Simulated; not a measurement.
# C4H10OSi: single points with varied inputs, part 2 of 2

Gaussian basis; the settings change from run to run.

### Step 6. wB97/def2-TZVP

Options: atoms shaken by 0.15 Å.

Contents of in.yaml:

```yaml
crystal:
  periodic: [false, false, false]
  atoms:
    - {symbol: C, position_ang: [-0.361973, -1.213199, 0.789970]}
    - {symbol: C, position_ang: [0.267028, 0.238987, -0.282684]}
    - {symbol: C, position_ang: [1.645007, -0.033167, -0.455038]}
    - {symbol: C, position_ang: [-0.430659, -0.150557, -1.347343]}
    - {symbol: O, position_ang: [-0.167610, 1.445288, 0.397714]}
    - {symbol: Si, position_ang: [-1.631859, 2.311004, 1.053094]}
    - {symbol: H, position_ang: [0.337559, -1.806818, 0.391744]}
    - {symbol: H, position_ang: [-0.931068, -1.273364, 1.391842]}
    - {symbol: H, position_ang: [0.578961, -0.775042, 2.147149]}
    - {symbol: H, position_ang: [1.796002, 1.154417, -0.856331]}
    - {symbol: H, position_ang: [1.700765, -0.772495, -0.614935]}
    - {symbol: H, position_ang: [2.236734, 0.244358, 0.636232]}
    - {symbol: H, position_ang: [-0.444686, 0.520101, -1.976371]}
    - {symbol: H, position_ang: [-0.375536, -1.012616, -1.844099]}
    - {symbol: H, position_ang: [-1.450735, 0.094407, -1.096338]}
    - {symbol: H, position_ang: [-2.205595, 0.876271, 0.889553]}
basis:
  gaussian: {orbitals: def2-TZVP}
hamiltonian: {xc: {name: wB97}}
```

On the command line:

```sh
> dft run in.yaml --threads 4 --pin off --events-out ev --progress --plain --max-ram 11315MiB
```

The log of the run (excerpt; [...] marks lines left out):

```text
Functional definition: wB97
  name "wB97"
  cite "Chai & Head-Gordon, J. Chem. Phys. 128, 084106 (2008) doi:10.1063/1.2834918"
  cite "Becke, J. Chem. Phys. 107, 8554 (1997) doi:10.1063/1.475007"
[...]
  # The coefficients of nought are those of the uniform gas.
[...]
      + integral(e_c_pw_opposite_spin*poly(b97_u_opposite, 1, cos1, cos2, cos3, cos4))
1563 factors; their error is unknown
555 factors; integrals over basis functions are off by at most 2.7e-5 eV
[...]
mean field -14221.07827883 eV, -522.6149873541 hartree, gradient 6.9e-5 eV, S^2 0.000000; 0 other end points of the search recorded, 0 dependent functions left out
reference -14221.07826643 eV, -522.6149868981 hartree; 28, 28 occupied and 224, 224 virtual orbitals, 1563 factors
Total energy: -14221.07826643 eV, -522.6149868981 hartree
```

It took 8 s on 4 threads of Arm Neoverse V2, shared host; peak memory 0.62 GiB.

### Step 7. B97/def2-mTZVP

This run has charge +1, multiplicity 2, restricted open-shell orbitals, relativity set to none.

Contents of in.yaml:

```yaml
crystal:
  periodic: [false, false, false]
  atoms:
    - {symbol: C, position_ang: [-0.129589, -0.979832, 1.018673]}
    - {symbol: C, position_ang: [0.183512, 0.109252, 0.006356]}
    - {symbol: C, position_ang: [1.669865, 0.156607, -0.297276]}
    - {symbol: C, position_ang: [-0.625203, -0.077697, -1.266421]}
    - {symbol: O, position_ang: [-0.137596, 1.391594, 0.582212]}
    - {symbol: Si, position_ang: [-1.504932, 2.085928, 1.152760]}
    - {symbol: H, position_ang: [0.133688, -1.960646, 0.617061]}
    - {symbol: H, position_ang: [-1.194972, -0.984596, 1.259265]}
    - {symbol: H, position_ang: [0.440454, -0.819852, 1.936487]}
    - {symbol: H, position_ang: [1.888599, 0.966635, -0.995573]}
    - {symbol: H, position_ang: [2.002043, -0.784689, -0.740833]}
    - {symbol: H, position_ang: [2.238549, 0.329630, 0.618296]}
    - {symbol: H, position_ang: [-0.407917, 0.724408, -1.975179]}
    - {symbol: H, position_ang: [-0.377386, -1.030502, -1.739023]}
    - {symbol: H, position_ang: [-1.694694, -0.074913, -1.044746]}
    - {symbol: H, position_ang: [-2.507224, 0.926074, 0.912341]}
basis:
  gaussian: {orbitals: def2-mTZVP}
total_charge: 1
magnetization: {spin_polarized: false, initial_magnetization: 1}
hamiltonian: {xc: {name: B97}, pseudopotentials: {relativity: none}}
```

Same command.

The log of the run (excerpt; [...] marks lines left out):

```text
Functional definition: B97
  name "B97"
  cite "Becke, J. Chem. Phys. 107, 8554 (1997) doi:10.1063/1.475007"
[...]
      + integral(e_c_pw_opposite_spin*poly(b97_u_opposite, cos0, cos1, cos2))
1551 factors; their error is unknown
[...]
mean field -14225.80981171 eV, -522.7888679801 hartree, gradient 2.7e-5 eV, S^2 0.750000; 0 other end points of the search recorded, 0 dependent functions left out
reference -14225.80984524 eV, -522.7888692125 hartree; 28, 27 occupied and 124, 125 virtual orbitals, 1551 factors
Total energy: -14225.80984524 eV, -522.7888692125 hartree
```

Run time: 9.5 s. Hardware: 4 threads of Arm Neoverse V2, shared host; peak memory 0.61 GiB.

### Step 8. wB97X-V/cc-pVDZ

Changes to in.yaml since step 7:

```diff
@@ -20,5 +20,4 @@
 basis:
-  gaussian: {orbitals: def2-mTZVP}
-total_charge: 1
-magnetization: {spin_polarized: false, initial_magnetization: 1}
-hamiltonian: {xc: {name: B97}, pseudopotentials: {relativity: none}}
+  gaussian: {orbitals: cc-pVDZ}
+hamiltonian: {xc: {name: wB97X-V}}
+output: {forces: true}
```

Launched as before.

The log of the run (excerpt; [...] marks lines left out):

```text
Functional definition: wB97X-V
  name "wB97X-V"
  cite "Mardirossian & Head-Gordon, Phys. Chem. Chem. Phys. 16, 9904 (2014) doi:10.1039/C3CP54374A"
  cite "Becke, J. Chem. Phys. 107, 8554 (1997) doi:10.1063/1.475007"
  cite "Vydrov & Van Voorhis, J. Chem. Phys. 133, 244103 (2010) doi:10.1063/1.3521275"
[...]
      + integral(e_c_pw_opposite_spin*poly(b97_u_opposite, cos0, cos1)) + vv10(b, c)
1265 factors; integrals over basis functions are off by at most 1.1e-3 eV
443 factors; integrals over basis functions are off by at most 7.3e-6 eV
[...]
mean field -14232.66661808 eV, -523.0408509664 hartree, gradient 6.6e-5 eV, S^2 0.000000; 0 other end points of the search recorded, 0 dependent functions left out
[...]
reference -14232.66661614 eV, -523.0408508952 hartree; 28, 28 occupied and 110, 110 virtual orbitals, 1265 factors
Total energy: -14232.66661614 eV, -523.0408508952 hartree
[...]
Atom 6 at     0.133688    -1.960646     0.617061 Å, force     0.086824    -0.321543    -0.128698 eV/Å
Atom 7 at    -1.194972    -0.984596     1.259265 Å, force    -0.324496    -0.019740     0.084180 eV/Å
Atom 8 at     0.440454    -0.819852     1.936487 Å, force     0.179422     0.055223     0.300982 eV/Å
Atom 9 at     1.888599     0.966635    -0.995573 Å, force     0.066236     0.267377    -0.215029 eV/Å
Atom 10 at     2.002043    -0.784689    -0.740833 Å, force     0.107216    -0.305570    -0.143912 eV/Å
Atom 11 at     2.238549     0.329630     0.618296 Å, force     0.176644     0.066420     0.294075 eV/Å
Atom 12 at    -0.407917     0.724408    -1.975179 Å, force     0.064742     0.264031    -0.227903 eV/Å
Atom 13 at    -0.377386    -1.030502    -1.739023 Å, force     0.080648    -0.310350    -0.157084 eV/Å
Atom 14 at    -1.694694    -0.074913    -1.044746 Å, force    -0.332130    -0.005608     0.048120 eV/Å
Atom 15 at    -2.507224     0.926074     0.912341 Å, force    -0.084950    -0.082484    -0.014151 eV/Å
Dipole moment:     0.089831    -0.380781    -0.169794 e Å
```

Run time: 7.5 s. Hardware: 4 threads of Arm Neoverse V2, shared host; peak memory 0.49 GiB.

Largest force 1.354 eV/Å, dipole 2.05 D.

### Step 9. PBE-QIDH/ANO-RCC-VTZP

Options: charge +1, multiplicity 2, coordinates scaled by 1.05, a grid of angular degree 23.

Contents of in.yaml:

```yaml
crystal:
  periodic: [false, false, false]
  atoms:
    - {symbol: C, position_ang: [-0.136068, -1.028824, 1.069606]}
    - {symbol: C, position_ang: [0.192688, 0.114715, 0.006673]}
    - {symbol: C, position_ang: [1.753358, 0.164437, -0.312140]}
    - {symbol: C, position_ang: [-0.656464, -0.081582, -1.329742]}
    - {symbol: O, position_ang: [-0.144476, 1.461174, 0.611323]}
    - {symbol: Si, position_ang: [-1.580178, 2.190224, 1.210398]}
    - {symbol: H, position_ang: [0.140373, -2.058679, 0.647914]}
    - {symbol: H, position_ang: [-1.254721, -1.033826, 1.322228]}
    - {symbol: H, position_ang: [0.462477, -0.860845, 2.033311]}
    - {symbol: H, position_ang: [1.983029, 1.014967, -1.045352]}
    - {symbol: H, position_ang: [2.102145, -0.823924, -0.777875]}
    - {symbol: H, position_ang: [2.350476, 0.346112, 0.649211]}
    - {symbol: H, position_ang: [-0.428313, 0.760628, -2.073938]}
    - {symbol: H, position_ang: [-0.396255, -1.082027, -1.825974]}
    - {symbol: H, position_ang: [-1.779428, -0.078658, -1.096983]}
    - {symbol: H, position_ang: [-2.632585, 0.972378, 0.957958]}
basis:
  gaussian: {orbitals: ANO-RCC-VTZP, final_grid: {core_spheres: 8, valence_spheres: 7, degree: 23}}
total_charge: 1
magnetization: {spin_polarized: true, initial_magnetization: 1}
hamiltonian: {xc: {name: PBE-QIDH}}
```

Launched as before.

The log of the run (excerpt; [...] marks lines left out):

```text
Functional definition: PBE-QIDH
  name "PBE-QIDH"
  cite "Brémond, Sancho-García, Pérez-Jiménez & Adamo, J. Chem. Phys. 141, 031101 (2014) doi:10.1063/1.4890314"
  cite "Perdew, Burke & Ernzerhof, Phys. Rev. Lett. 77, 3865 (1996) doi:10.1103/PhysRevLett.77.3865"
[...]
1864 factors; integrals over basis functions are off by at most 8.6e-4 eV
[...]
mean field -14223.85234927 eV, -522.7169325624 hartree, gradient 8.5e-6 eV, S^2 0.775831; 2 other end points of the search recorded, 0 dependent functions left out
10 core orbitals not correlated: weight in the atoms' cores, before any rotation towards them, 1.000 or more for the frozen orbitals, at most 0.000 for the correlated occupied ones
reference -14223.85236636 eV, -522.7169331902 hartree; 18, 17 occupied and 296, 297 virtual orbitals, 1864 factors
second order -31.99100367 eV of doubles, -0.00000000 eV of singles
Total energy: -14234.51603425 eV, -523.1088157571 hartree
Relativity: scalar
```

It took 35 s on 4 threads of Arm Neoverse V2, shared host; peak memory 2.1 GiB.

⟨S²⟩ 0.776.

### Step 10. rPW86-PBE/ANO-RCC-VTZP

Set apart from the defaults: coordinates scaled by 1.05, density fitting with cc-pVTZ-jkfit, high accuracy.

Changes to in.yaml since step 9:

```diff
@@ -20,5 +20,5 @@
 basis:
-  gaussian: {orbitals: ANO-RCC-VTZP, final_grid: {core_spheres: 8, valence_spheres: 7, degree: 23}}
-total_charge: 1
-magnetization: {spin_polarized: true, initial_magnetization: 1}
-hamiltonian: {xc: {name: PBE-QIDH}}
+  gaussian: {orbitals: ANO-RCC-VTZP, fitting: {mean_field: cc-pVTZ-jkfit}}
+hamiltonian: {xc: {name: rPW86-PBE}}
+accuracy: high
+output: {forces: true}
```

Same command.

The log of the run (excerpt; [...] marks lines left out):

```text
Functional definition: rPW86-PBE
  name "rPW86-PBE"
  cite "Murray, Lee & Langreth, J. Chem. Theory Comput. 5, 2754 (2009) doi:10.1021/ct900365q"
  cite "Perdew, Burke & Ernzerhof, Phys. Rev. Lett. 77, 3865 (1996) doi:10.1103/PhysRevLett.77.3865"
  parent pbe
[...]
816 factors; integrals over basis functions are off by at most 4.4e-1 eV
[...]
mean field -14280.09468925 eV, -524.7838004339 hartree, gradient 2.9e-8 eV, S^2 0.000000; 0 other end points of the search recorded, 0 dependent functions left out
[...]
reference -14280.09471076 eV, -524.7838012247 hartree; 28, 28 occupied and 296, 296 virtual orbitals, 816 factors
Total energy: -14280.09471076 eV, -524.7838012247 hartree
Relativity: scalar
Atom 0 at    -0.136068    -1.028824     1.069606 Å, force    -0.032702    -0.033184     0.088511 eV/Å
[...]
Atom 6 at     0.140373    -2.058679     0.647914 Å, force    -0.335282     1.323938     0.498598 eV/Å
Atom 7 at    -1.254721    -1.033826     1.322228 Å, force     1.423971     0.044332    -0.342223 eV/Å
Atom 8 at     0.462477    -0.860845     2.033311 Å, force    -0.754645    -0.189440    -1.249200 eV/Å
Atom 9 at     1.983029     1.014967    -1.045352 Å, force    -0.323005    -1.086527     0.940560 eV/Å
Atom 10 at     2.102145    -0.823924    -0.777875 Å, force    -0.492216     1.240811     0.596436 eV/Å
Atom 11 at     2.350476     0.346112     0.649211 Å, force    -0.791484    -0.233728    -1.220030 eV/Å
Atom 12 at    -0.428313     0.760628    -2.073938 Å, force    -0.272141    -1.067714     0.975590 eV/Å
Atom 13 at    -0.396255    -1.082027    -1.825974 Å, force    -0.300306     1.260426     0.659520 eV/Å
Atom 14 at    -1.779428    -0.078658    -1.096983 Å, force     1.442342     0.010802    -0.257802 eV/Å
Atom 15 at    -2.632585     0.972378     0.957958 Å, force     0.464104     0.519960     0.104547 eV/Å
Dipole moment:     0.070123    -0.303680    -0.135091 e Å
```

It took 34 s on 4 threads of Arm Neoverse V2, shared host; peak memory 1 GiB.

Largest force 1.473 eV/Å, dipole 1.63 D.

### Step 11. All runs side by side

```csv
level,charge,multiplicity,geometry,functions,energy (eV),time
PBE0-DH/aug-cc-pVDZ,0,1,relaxed,232,-14224.557,4.7 s
B3LYP/def2-TZVPD,0,1,shaken,321,-14234.977,5.5 s
PBE-QIDH/6-31G,1,2,relaxed,78,-14204.622,6.5 s
RPBE/ANO-RCC-VTZP,0,1,relaxed,324,-14257.670,7 s
wB97/def2-TZVP,0,1,shaken,252,-14221.078,8 s
B97/def2-mTZVP,1,2,relaxed,152,-14225.810,9.5 s
wB97X-V/cc-pVDZ,0,1,relaxed,138,-14232.667,7.5 s
PBE-QIDH/ANO-RCC-VTZP,1,2,scaled,324,-14234.516,35 s
rPW86-PBE/ANO-RCC-VTZP,0,1,scaled,324,-14280.095,34 s
```

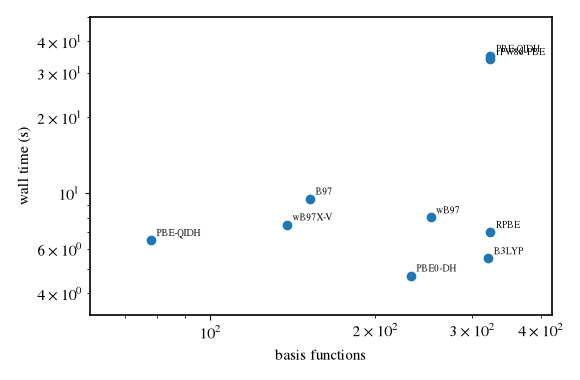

Wall time against the number of basis functions (shared host).

### Step 12. Outcome

This closing draws on all 2 parts.

```
                                         quantity                        value
                                             runs                            9
                                         quickest   PBE0-DH/aug-cc-pVDZ, 4.7 s
                                          slowest  PBE-QIDH/ANO-RCC-VTZP, 35 s
spread of total energies, same state and geometry                      33.1 eV
                  dipole, same state and geometry               2.05 to 2.06 D
```

In words: PBE-QIDH/ANO-RCC-VTZP took 7 times as long as PBE0-DH/aug-cc-pVDZ. The jobs differ in tasks and options as well as level. Total energies at one charge and spin differ by 33 eV between levels, so only differences within one level mean anything. Some of these runs are scalar-relativistic and others not, which shifts the totals of all-electron atoms past neon by several eV an atom and more; core potentials, where a basis has them, take the core out of the total altogether. At the PBE0-D4/def2-TZVP geometry and in the same state, the sound runs without point charges leave forces up to 1.35 eV/Å (wB97X-V/cc-pVDZ), against 1.5 eV/Å where the atoms were moved.
